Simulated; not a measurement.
# CsCu₂I₃ seen along its three axes

CsCu₂I₃ (space group Cmcm, No. 63), with a = 10.055 Å, b = 13.071 Å and c = 6.089 Å. The picture shows the structure after relaxing cell and atoms with PBEsol.

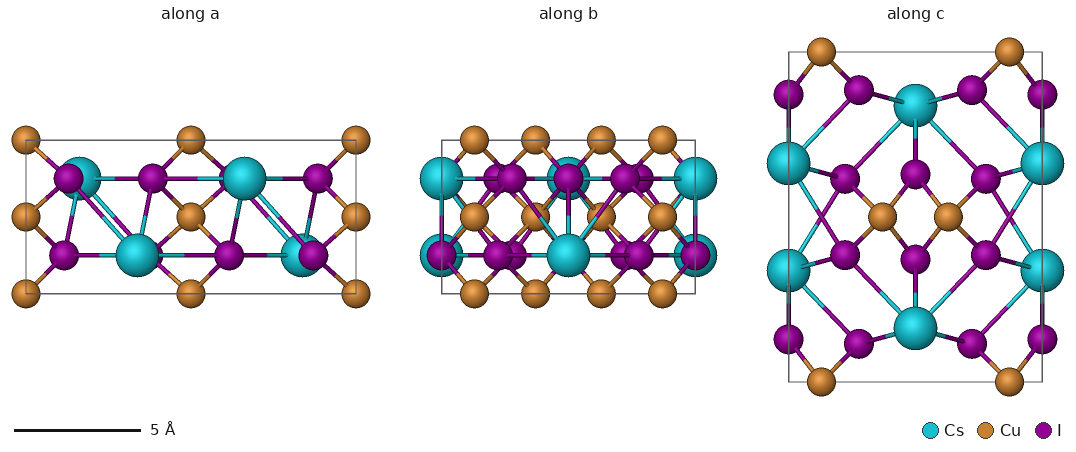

All three outlines are rectangles: b and c (13.07 by 6.09 Å) down a, a and c (10.06 by 6.09 Å) down b and a and b (10.06 by 13.07 Å) down c.

Atoms that lie behind one another merge in such a view: the 38 balls drawn show at 21 places down a, 26 places down b and 26 places down c.

The run (cell relaxation, PBEsol, CsCu2I3, 12 atoms, k-mesh 4×4×5, cutoff 420 eV) took 2.4 min on 4 threads of Intel Xeon Platinum 8488C (Sapphire Rapids), shared host.
